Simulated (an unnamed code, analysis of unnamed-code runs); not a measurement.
# K2TiF6 (P-3m1): V_Ti, q = 0, part 2 of 2

Wanted: the geometry of V_Ti at charge 0 in K2TiF6 (P-3m1), and the states that it brings. We take a cell of 54 host atoms with 1 Ti taken out.

unnamed code; plane-wave PAW DFT, r2SCAN; relaxation and single points of a defect supercell.

So far: The starting structure; Geometry, r2SCAN.

**2. Geometry, r2SCAN (continued)**

Level of this step: plane-wave PAW DFT, r2SCAN; relaxation of all atoms of a defect supercell; PAW set soft_1 (unnamed code).

Relaxation path (22 of 28):

```
step  energy less that of the first step (eV)  largest force component (eV/Å)
   1                                   0.0000                          2.0203
   2                                  -0.5471                          1.1154
   4                                  -1.1941                          0.9319
   5                                  -1.9761                          1.4026
   6                                  -1.0889                         12.9056
   7                                  -2.4591                          1.6523
   9                                  -3.0124                          1.4593
  10                                  -3.2748                          0.3870
  11                                  -3.4106                          0.3955
  13                                  -3.5460                          0.2673
  14                                  -3.5351                          0.1580
  15                                  -3.5520                          0.5036
  16                                  -3.5671                          0.0501
  18                                  -3.5807                          0.2136
  19                                  -3.6010                          0.3826
  20                                  -3.6311                          0.2539
  22                                  -3.6984                          0.2067
  23                                  -3.7048                          0.1367
  24                                  -3.7095                          0.1353
  25                                  -3.7129                          0.1114
  27                                  -3.7171                          0.0174
  28                                  -3.7175                          0.0053
```

Relaxation steps 6, 14 were tried and not accepted.

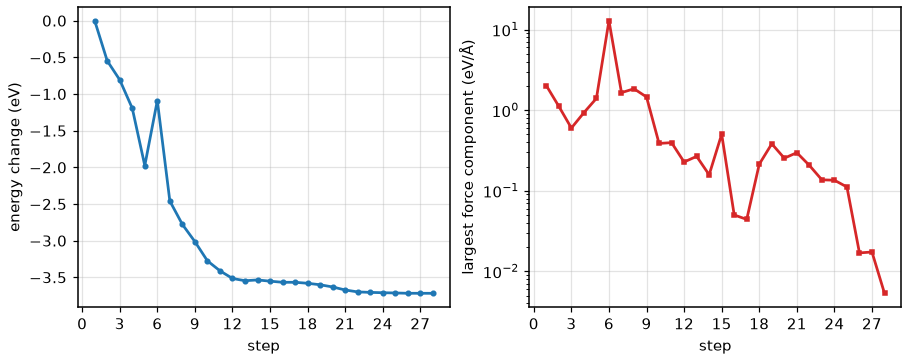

Energy and largest force along the relaxation.

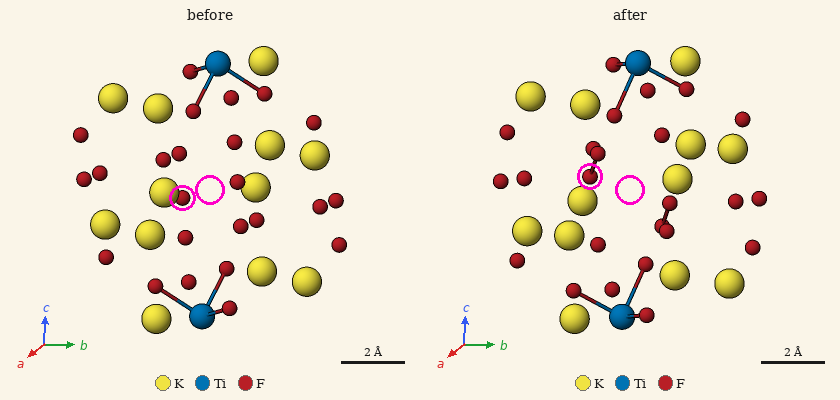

Before and after: the atoms that start within 5 Å of the centre. F16, which moves most, is ringed if it is among them. A ring with no atom in it marks the empty centre.

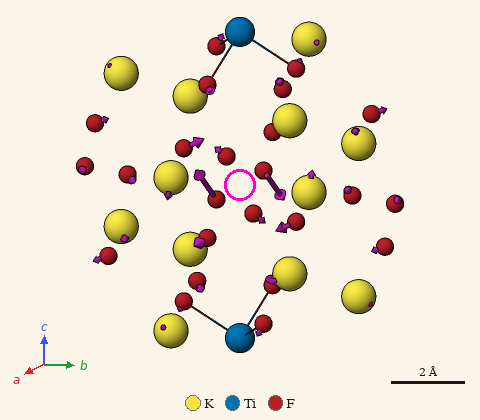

Displacements in the relaxation from the typed sites near the centre, scaled, the mean shift taken out; the longest in the cell stands for 1.42 Å. A ring marks the centre wherever it is empty.

The atoms that moved most (Å, from the sites as typed, ahead of the random displacement, the mean shift of all atoms taken out):

```
atom      dx      dy      dz  length
 F16   0.770   0.366   1.131   1.416
 F46  -0.767  -0.367  -1.129   1.413
 F11   0.450   0.277  -0.007   0.528
 F48  -0.449  -0.276   0.006   0.527
 F52  -0.366   0.269   0.263   0.525
 F14   0.367  -0.269  -0.261   0.524
 F22   0.141   0.135   0.267   0.331
 F37  -0.144  -0.135  -0.266   0.331
```

The largest force component ends at 0.0053 eV/Å, within the tolerance of 0.01 eV/Å. The energy fell by 3.72 eV, counted from the randomly displaced start.

Neighbours of the ideal centre at the end:

```
atom  distance (Å)
 F46         1.417
 F16         1.422
 F52         1.708
 F14         1.713
 F48         2.329
 F11         2.338
 K33         3.533
  K1         3.534
 K32         3.545
 K31         3.552
  K2         3.554
  K3         3.557
 F37         3.562
 F22         3.571
```

Among the atoms that came to bonding distance: F14–F46 1.41 Å (from 2.60); F52–F16 1.41 Å (from 2.60).

**3. Single point**

This run also reports how far each state near the gap is spread.

q0.point/input.yaml

```yaml
crystal:
  checkpoint: "../q0.relax_smeared.run"
  host: checkpoint
basis:
  ecutwfc: 500
  xc_grid: 2
hamiltonian:
  xc: r2scan
  pseudopotentials: { kind: paw, paw: { folder: soft_1 } }
kpoints:
  mp_grid: { grid: [1, 1, 1] }
scf:
  occupations: { method: fermi_dirac, width: 0.01 }
  max_iter: 100
output:
  forces: true
  eigenvalues: true
  charged_corrections:
    epsilon: [2.35, 2.35, 2.3]
    static_epsilon: [9.48, 9.48, 10.72]
    defect_position: [0.333333, 0.666667, 0.5]
  eigenstates: { localisation: true }
  populations: true
  band_densities: [{ bands: [v1, v1] }, { bands: [c1, c1] }]
  write_density: true
  write_potential: true
  volumetric_format: npy
  elf: true
checkpoint:
  read: "../q0.relax_smeared.run"
  write: "../q0.point.run"
  compress: false
  write_wavefunctions: false
  write_every: 100000
```

Run with:

```bash
dft run input.yaml --threads 4 --pin off --max-ram 11304MiB --backend cpu --events-out ev --progress --plain --runs-dir out
```

Numbers of over 12 decimals in the logs are rounded to 6 here.

What it wrote:

```text
[...]
crystal.checkpoint: the structure is that of <dir>, a `relax` run, at its step 28: its result, under r2scan at a charge of 0 e; 53 atoms read, 0 with a starting moment; crystal.structure_sha256 for this input is
[...]
Crystal: 53 atoms, lattice volume = 777.746 Å³
Basis set: ecut = 500 eV, 19761 PW (Γ), exchange–correlation on 150×150×144 points (8 copies of the dense FFT grid, shifted against one another)
Bands: 263, of which v1, the nominal top of the filled ones, is band 210 counted from 1 (209 counted from 0)
Symmetry: 1 space group operations
[...]
k-points: 1
[...]
Stability of the state it starts from, as read at its close in the unpolarized treatment: not read negative (Ritz values of 1 − χ₀K, real part plus size of imaginary part, from 1.0 to 1.2, by its mixing steps under no symmetry)
[...]
SCF iter   1: F=—  HF=-60247.632794 eV  |F-HF|=—  |Δ(HF+E_count)|=         —  Δρ=6.03e-7  dr2=3.22e-9  dr2_τ=3.41e-10  ethr=2.43e-12  ⟨swp⟩=4.0  Hψ=652  notcnv=0
[...]
SCF iter   2: F=-60247.632794 eV  HF=-60247.632794 eV  |F-HF|=5.53e-10  |Δ(HF+E_count)|=  7.28e-10  Δρ=3.07e-7  dr2=1.24e-9  dr2_τ=6.17e-11  ethr=1.00e-12  ⟨swp⟩=6.0  Hψ=1127  notcnv=0
SCF 1 converged in 2 iterations: F = -60247.632794 eV  dr2 = 1.24e-9
[...]
SCF converged after 2 iterations
Free energy (F): -60247.632794 eV
[...]
Internal energy: -60247.632794 eV  (E = F + TS)
E sigma→0 (E₀):  -60247.632794 eV
Fermi energy:    3.630005 eV
[...]
--- Forces (eV/Å), atoms counted from 1 ---
  atom   1  K      0.00185259     0.00028544     0.00137409
  atom   2  K     -0.00069282     0.00069718     0.00032186
  [... 8 atoms left out ...]
  atom  11  F      0.00252841     0.00039873    -0.00120328
  [... 2 atoms left out ...]
  atom  14  F      0.00017719     0.00049280     0.00066954
  [... 1 atom left out ...]
  atom  16  F     -0.00070499     0.00131802     0.00285897
  [... 14 atoms left out ...]
  atom  31  K      0.00145805     0.00092679    -0.00196771
  atom  32  K      0.00050838    -0.00077616    -0.00072943
  atom  33  K     -0.00342071     0.00046238    -0.00111015
  [... 12 atoms left out ...]
  atom  46  F      0.00009555     0.00204738    -0.00059319
  [... 1 atom left out ...]
  atom  48  F     -0.00182910    -0.00123291     0.00345377
  [... 3 atoms left out ...]
  atom  52  F     -0.00009488    -0.00211111    -0.00304734
  [... 1 atom left out ...]
  max |Σ_I F_I| component: 6.35e-4 eV/Å
--- Band table (eV) ---
[...]
--- Löwdin populations: 53 sites ---
  site symbol       q [e]
     0      K      8.1393
     1      K      8.1507
  [... 8 atoms left out ...]
    10      F      7.8103
  [... 2 atoms left out ...]
    13      F      6.9700
  [... 1 atom left out ...]
    15      F      6.9896
  [... 14 atoms left out ...]
    30      K      8.1534
    31      K      8.1507
    32      K      8.1393
  [... 12 atoms left out ...]
    45      F      6.9894
  [... 1 atom left out ...]
    47      F      7.8103
  [... 3 atoms left out ...]
    51      F      6.9701
  [... 1 atom left out ...]
  spilling = 0.002833 (of n_electrons = 420.000000)
--- Band densities, each state counted as filled ---
  window                                       electrons  max residual (eV)  cut levels
  bands: [v1, v1]                               2.000000             2.9e-9           0
  bands: [c1, c1]                               2.000000             1.6e-5           0
```

It took 7.6 s on 4 threads of Arm Neoverse V1, shared host; peak memory 1.2 GiB; 28 s of CPU time.

States next to the filling edge at the first k-point, on the run's own zero (eigenstates.tsv). The participation number counts the atoms that a state is spread over, of 53; bands count from 0.

```
spin  band  energy (eV)  occupation  participation  largest share on  share
both   204        2.907        2.00            2.3               F11   0.47
both   205        2.933        2.00            2.3               F48   0.47
both   206        2.941        2.00            2.3               F11   0.48
both   207        2.947        2.00            2.3               F48   0.47
both   208        3.130        2.00            2.3               F11   0.47
both   209        3.165        2.00            2.3               F48   0.47
both   210        4.096        0.00            4.3               F52   0.29
both   211        4.114        0.00            4.2               F14   0.29
both   212        6.070        0.00            1.6               Ti8   0.77
both   213        6.088        0.00            1.7               Ti8   0.76
both   214        6.143        0.00            1.9               Ti8   0.71
```

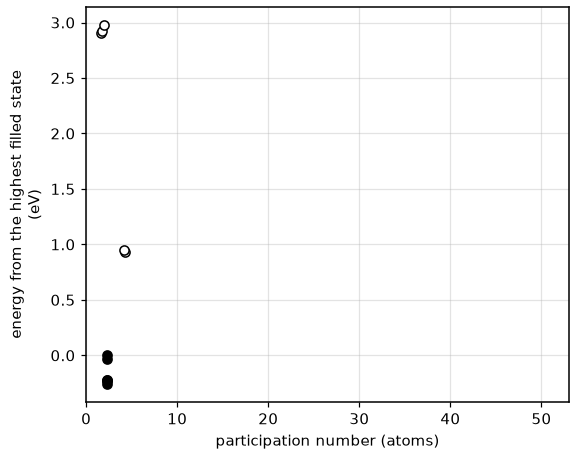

States next to the filling edge at the first k-point: energy against spread. Filled marks are occupied, open marks empty.

Under r2SCAN at the zone centre alone, the highest filled state is spread over 2 of 53 atoms, and the lowest empty one, 0.93 eV above it, is spread over 4 of 53 atoms.

Valence electrons by atom (Löwdin), nearest atoms first, with the excess over far atoms of the same element, which can also hold differences between inequivalent host sites (the log counts sites from 0):

```
atom  distance from the centre (Å)  electrons  excess
 F46                          1.42      6.989  -0.548
 F16                          1.42      6.990  -0.548
 F52                          1.71      6.970  -0.567
 F14                          1.71      6.970  -0.567
 F48                          2.33      7.810   0.273
 F11                          2.34      7.810   0.273
 K33                          3.53      8.139  -0.006
  K1                          3.53      8.139  -0.006
```

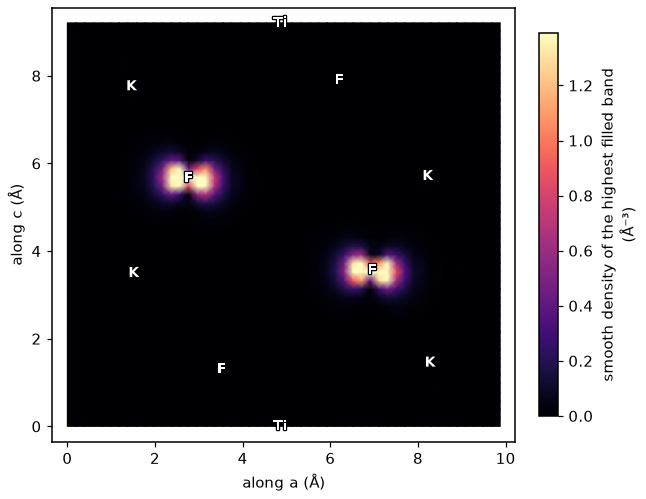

Smooth density of the highest filled band in the ac plane at fractional y = 0.667, through the centre, with atoms of K and Ti and F within 0.45 Å of it.

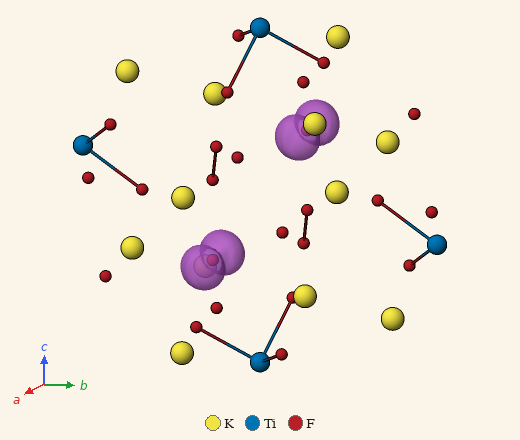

Surface of smooth density of the highest filled band = 0.12 Å⁻³, which holds about 70 % of the integral of its size. Atoms within 5.5 Å of the centre are drawn.

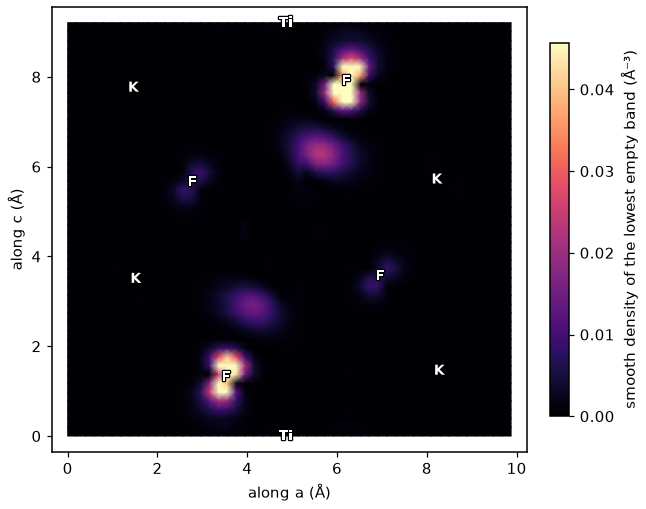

Smooth density of the lowest empty band in the ac plane at fractional y = 0.667, through the centre, with atoms of K and Ti and F within 0.45 Å of it.

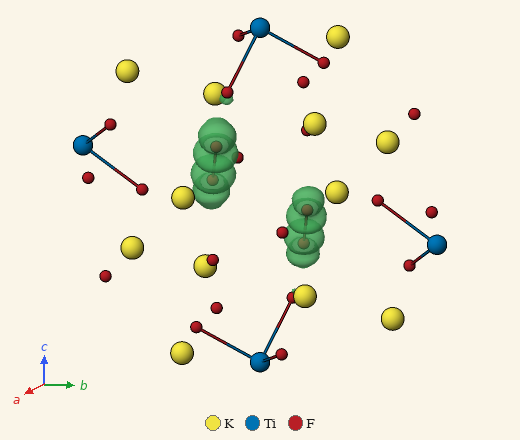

Surface of smooth density of the lowest empty band = 0.12 Å⁻³, which holds about 70 % of the integral of its size. Atoms within 5.5 Å of the centre are drawn.

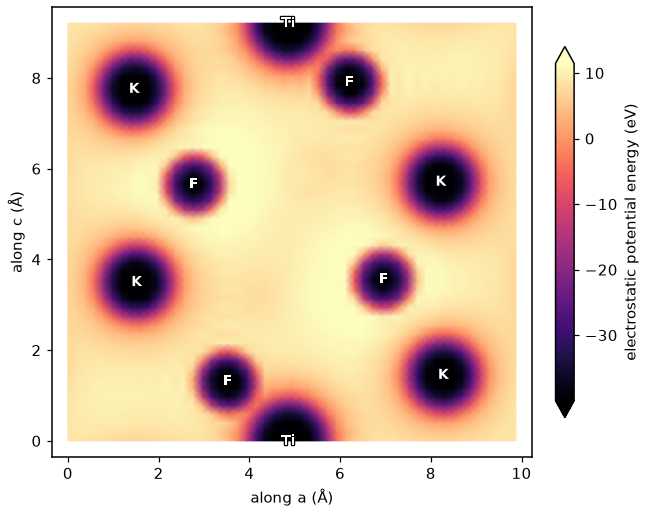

Electrostatic potential energy in the ac plane at fractional y = 0.667, through the centre, with atoms of K and Ti and F within 0.45 Å of it. With pseudopotentials it is smooth inside the atoms' cores, unlike the true potential.

From the caveats of place-levels on the r2SCAN run of this state at the zone centre alone, each cut to its opening words:

- charge 0: its only k-point is the zone centre, where a defect's energies can be off by tenths of an eV or more

**4. Outcome**

```yaml
charge: 0
total_moment: none, the run has no spin polarisation
energy_over_the_lowest_state_of_this_charge_uncorrected: 0.67 eV
energy_gained_in_the_first_finished_relaxation_of_this_state_as_set_up: 3.72 eV, from the randomly displaced start
largest_displacement_from_the_ideal_sites: 1.42 Å
atoms_nearest_to_the_centre: F 1.42, F 1.42, F 1.71, F 1.71, F 2.33, F 2.34 Å
highest_filled_state_at_the_first_k_point: spread over 2 of 53 atoms
lowest_empty_state_at_the_first_k_point: 0.93 eV above it, spread over 4 of 53 atoms
```

In words: At charge 0 the cell relaxes by 3.72 eV from its start (a figure that depends in part on that start) in its first finished relaxation; after the last one (r2SCAN) atoms stand up to 1.42 Å from the ideal sites; at the first k-point the highest filled state is spread over 2 of 53 atoms and the lowest empty one lies 0.93 eV above it. place-levels (r2SCAN) holds charge 0 at 2 μB (lowest) and 0 μB (0.67 eV over the lowest), and puts (0/−1) at 1.73 eV above the valence top, with a gap of 5.47 eV. Another run of this charge, with another spin or start, lies 0.67 eV lower under r2SCAN at the zone centre alone, so this is not the ground state. The energy fell by 3.717 eV from the randomly displaced start; against the sites as typed, F16 ends farthest off, by 1.42 Å, once the mean shift is taken out. What this leaves open: sampling at the zone centre alone can move energies of charged and open-shell states by tenths of an eV or more in cells of this size; r2SCAN makes the gap too small and tends to spread out bound carriers.

[Logs are printed without paths, hosts, clocks, repeated set-up lines and the standing remarks that a program may print on its own settings, such as how far it seeks lower states.]

[Hosts, paths, dates, database ids (printed as entryN), source tags and the programs' standing remarks are cut or masked in the printed files.]

[A defect's name tells the site on which it was built; relaxed atoms can leave that site.]

[For some hosts the program warned that the k-mesh of the response run may be too coarse for force constants and the static dielectric constant; such warnings are not shown here.]
